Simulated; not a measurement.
**InBr₃: trial inputs and their diagnosis**

Aim: try 3 inputs for InBr₃ as typed, read how each ends, and find what has to change.

Method: the settings change from run to run; program: unnamed code, Gaussian basis.

## Step 1: The molecule

The geometry comes from an earlier relaxation with PBE0-D4 in a triple-zeta def2 set; it is a stationary point. In takes a core potential in def2 sets; no spin-orbit term is included.

4 atoms, charge 0, spin multiplicity 1.

Atoms are counted from 1 here; the program's logs count them from 0.

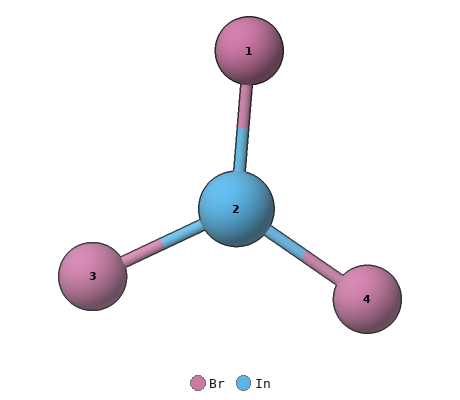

The structure; bromine pink, indium blue; atoms are numbered from 1 in the order of the file.

Geometry (Å):

```xyz
4
charge 0, multiplicity 1
Br    1.68522   -0.09374    1.76709
In    0.01389   -0.01509   -0.00522
Br   -1.17976   -2.04140   -0.64526
Br   -0.46385    2.09003   -1.13690
```

## Step 2: Attempt 1

in.yaml reads:

```yaml
crystal:
  periodic: [false, false, false]
  atoms:
    - {symbol: Br, position_ang: [3.800555, 0.016073, 3.889726]}
    - {symbol: In, position_ang: [0.195234, -0.071167, -0.335039]}
    - {symbol: Br, position_ang: [-2.616202, -4.537092, -1.315228]}
    - {symbol: Br, position_ang: [-0.945954, 4.800472, -2.212339]}
basis:
  gaussian: {orbitals: def2-TZVPD}
hamiltonian: {xc: {name: CAM-B3LYP}, dispersion: d4}
output: {forces: true}
```

Launch:

```
> dft run in.yaml --threads 4 --pin off --events-out ev --progress --plain --max-ram 10444MiB
```

Output:

```text
Functional definition: CAM-B3LYP
  name "CAM-B3LYP"
  cite "Yanai, Tew & Handy, Chem. Phys. Lett. 393, 51 (2004) doi:10.1016/j.cplett.2004.06.011"
  cite "Iikura, Tsuneda, Yanai & Hirao, J. Chem. Phys. 115, 3540 (2001) doi:10.1063/1.1383587"
  cite "Becke, Phys. Rev. A 38, 3098 (1988) doi:10.1103/PhysRevA.38.3098"
  cite "Lee, Yang & Parr, Phys. Rev. B 37, 785 (1988) doi:10.1103/PhysRevB.37.785"
  cite "Vosko, Wilk & Nusair, Can. J. Phys. 58, 1200 (1980) doi:10.1139/p80-159"
  parameter alpha = 0.19
  parameter beta = 0.46
  parameter omega = 0.33/bohr
  parameter ac = 0.81
  # Exact exchange under (alpha + beta erf(omega r))/r, Becke's under what is left of 1/r.
  exchange = (1 - alpha - beta)*b88_x + beta*b88_x_sr(omega) + alpha*exact_x + beta*exact_x_lr(omega)
  correlation = (1 - ac)*vwn5_c + ac*lyp_c
1874 factors; their error is unknown
394 factors; integrals over basis functions are off by at most 1.5e-4 eV
mean field evaluation 1: about -215316.0723 eV, gradient 1.6e1 eV
mean field evaluation 2: about -215316.1081 eV, gradient 1.5e1 eV
mean field evaluation 4: about -215311.7846 eV, gradient 2.9e1 eV
mean field evaluation 8: about -215316.9742 eV, gradient 1.2e0 eV
mean field evaluation 16: about -215317.7647 eV, gradient 6.2e-2 eV
mean field evaluation 32: about -215316.8263 eV, gradient 1.4e1 eV
Error: SIGTERM received: run cancelled behind 56 evaluations of the mean field
```

Wall time 91 s (4 threads of Arm Neoverse N1, shared host).

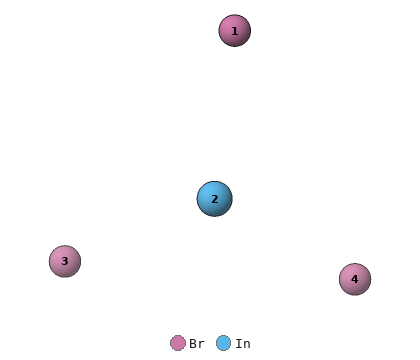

The geometry of this input.

What is wrong: The run hit its time limit. The geometry is stretched to more than twice its size. The shortest distance is 5.34 Å (In2–Br4), against 2.44 Å in the relaxed molecule. Its coordinates are also moved off the relaxed structure. To mend it, use the relaxed coordinates.

## Step 3: Attempt 2

in.yaml reads:

```yaml
crystal:
  periodic: [true, true, true]
  atoms:
    - {symbol: Br, position_ang: [1.685222, -0.093740, 1.767089]}
    - {symbol: In, position_ang: [0.013887, -0.015089, -0.005222]}
    - {symbol: Br, position_ang: [-1.179761, -2.041404, -0.645263]}
    - {symbol: Br, position_ang: [-0.463848, 2.090033, -1.136903]}
basis:
  gaussian: {orbitals: def2-mTZVP}
total_charge: 1
magnetization: {spin_polarized: true, initial_magnetization: 1}
hamiltonian: {xc: {name: HSE06}, dispersion: d4, pseudopotentials: {relativity: scalar}}
scf: {lower_state_search: off}
output: {forces: true}
```

The command is unchanged.

Output:

```text
Error: YAML parse error: error: line 2 column 3: crystal: missing field `lattice` (a structure is typed as `lattice` and `atoms`, a molecule's as `atoms` in Å alone, or read from a run's directory, `checkpoint`)
 --> <input>:2:3
  |
1 | crystal:
2 |   periodic: [true, true, true]
  |   ^ crystal: missing field `lattice` (a structure is typed as `lattice` and `atoms`, a molecule's as `atoms` in Å alone, or read from a run's directory, `checkpoint`)
3 |   atoms:
4 |     - {symbol: Br, position_ang: [1.685222, -0.093740, 1.767089]}
  |
```

It took 0.05 s on 4 threads of Arm Neoverse N1, shared host.

**Diagnosis.** Refused before any calculation. The molecule is marked periodic without a cell. It also asks for charge 1 and multiplicity 2, another species or state than the molecule above. Fix: set periodic to false, or give a lattice, and set charge and spin to those of the species named.

## Step 4: Attempt 3

in.yaml reads:

```yaml
crystal:
  periodic: [false, false, false]
  atoms:
    - {symbol: Br, position_ang: [3.184609, -0.177142, 3.339315]}
    - {symbol: In, position_ang: [0.026242, -0.028514, -0.009868]}
    - {symbol: Br, position_ang: [-2.229426, -3.857697, -1.219372]}
    - {symbol: Br, position_ang: [-0.876545, 3.949592, -2.148437]}
basis:
  gaussian: {orbitals: def2-SVPD}
hamiltonian: {xc: {name: HSE06}}
accuracy: high
```

Same command.

Output:

```text
Functional definition: HSE06
  name "HSE06"
  cite "Heyd, Scuseria & Ernzerhof, J. Chem. Phys. 118, 8207 (2003) doi:10.1063/1.1564060"
  cite "Krukau, Vydrov, Izmaylov & Scuseria, J. Chem. Phys. 125, 224106 (2006) doi:10.1063/1.2404663"
  cite "Heyd & Scuseria, J. Chem. Phys. 120, 7274 (2004) doi:10.1063/1.1668634"
  cite "Ernzerhof & Perdew, J. Chem. Phys. 109, 3313 (1998) doi:10.1063/1.476928"
  cite "Perdew, Burke & Ernzerhof, Phys. Rev. Lett. 77, 3865 (1996) doi:10.1103/PhysRevLett.77.3865"
  parent pbe
  parameter a = 0.25
  parameter omega = 0.11/bohr
  # The whole range is PBE's own exchange, as in plane waves. The composition of these papers is wPBEh.
  exchange = pbe_x - a*pbe_x_sr(omega) + a*exact_x_sr(omega)
  correlation = pbe_c
2763 factors; integrals over basis functions are off by at most 4.6e-9 eV
256 factors; integrals over basis functions are off by at most 1.3e-9 eV
mean field evaluation 1: about -215254.2250 eV, gradient 3.0e1 eV
mean field evaluation 2: about -215072.0380 eV, gradient 1.2e2 eV
mean field evaluation 4: about -215248.9089 eV, gradient 2.9e1 eV
mean field evaluation 8: about -215254.8494 eV, gradient 2.8e1 eV
mean field evaluation 16: about -215260.7179 eV, gradient 1.9e0 eV
mean field evaluation 32: about -215260.7941 eV, gradient 4.7e-2 eV
mean field evaluation 64: about -215260.7870 eV, gradient 9.6e-1 eV
mean field evaluation 96: about -215260.6459 eV, gradient 5.1e0 eV
mean field evaluation 128: about -215260.7917 eV, gradient 4.2e-2 eV
Error: SIGTERM received: run cancelled behind 131 evaluations of the mean field
```

It took 91 s on 4 threads of Arm Neoverse N1, shared host.

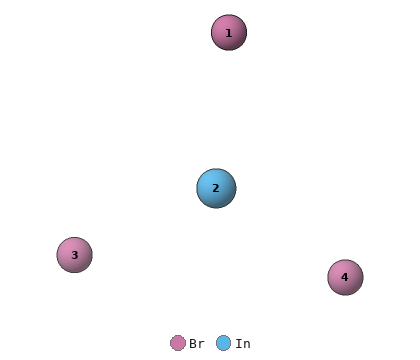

The geometry of this input.

**Diagnosis.** The run hit its time limit. The coordinates are in bohr but typed as ångström. The shortest distance is 4.61 Å (In2–Br3), against 2.44 Å in the relaxed molecule. To mend it, take the coordinates from the file in ångström.

## Step 5: How the tries ended

```
attempt                 level    ended                                                  cause    time
      1  CAM-B3LYP/def2-TZVPD  timeout  the geometry is stretched to more than twice its size    91 s
      2      HSE06/def2-mTZVP  refused         the molecule is marked periodic without a cell  0.05 s
      3       HSE06/def2-SVPD  timeout      the coordinates are in bohr but typed as ångström    91 s
```

In words: 2 timeout, 1 refused. A refusal costs next to no computing time.
